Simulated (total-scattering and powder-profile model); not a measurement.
# Peak widths in the powder pattern of Fe₂O₃: size and strain

Fe₂O₃ in the orthorhombic space group Pbcn, with a = 7.524 Å, b = 5.173 Å and c = 5.325 Å (computed by DFT). The lines were simulated for neutrons of 1.594 Å with everything equal but the crystallites: large ones, ones of 12 nm and 8 nm, and ones with a microstrain of 0.4 %. The left panel shows the shape that the simulation gives one line, without its neighbours; the right one shows the widths of all lines.

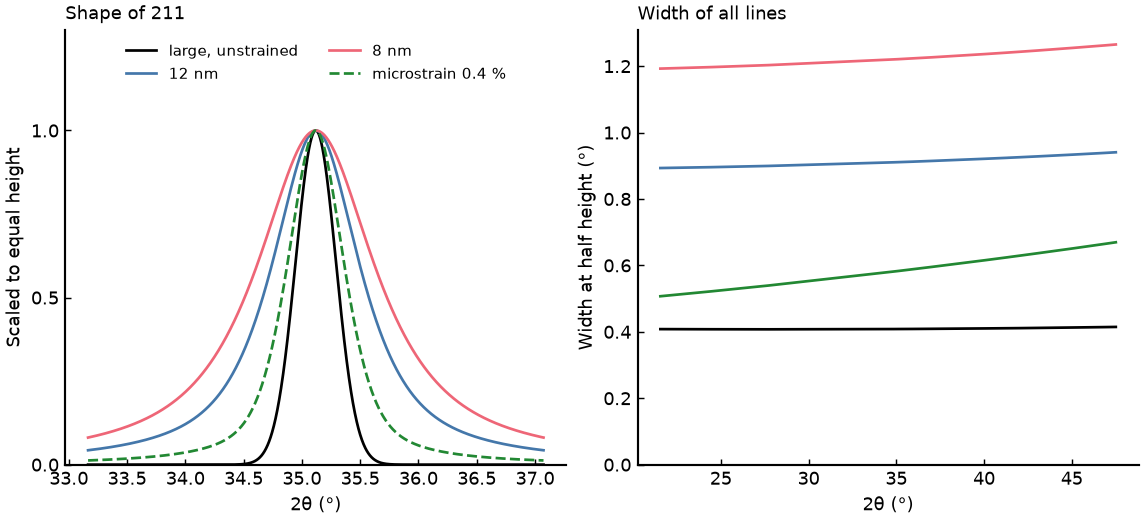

(211) at 35.1° is 0.408° wide for large, unstrained crystallites, which is the instrument's share, and 1.221° for crystallites of 8 nm. Scherrer's formula D = 0.9λ/(β cos θ), with the difference of 0.813° as β, gives 10.6 nm against the 8 nm put in; the two widths don't simply add, since the instrument's part is Gaussian and that of the size Lorentzian. Microstrain, a spread of the lattice constants, broadens lines by 4ε tan θ and so acts most at high angles (0.507° to 0.670° wide over this range at 0.4 %), while the size broadens them by 1/cos θ, nearly evenly at low angles. That difference tells the two apart. The run says nothing on whether this crystal structure is the stable one.

Measured cost of a run of the study that this comes from (pymatgen, X-ray powder pattern, Fe2O3): 1.3 s on 1 thread of AMD EPYC 9R45 (Zen 5), shared host.
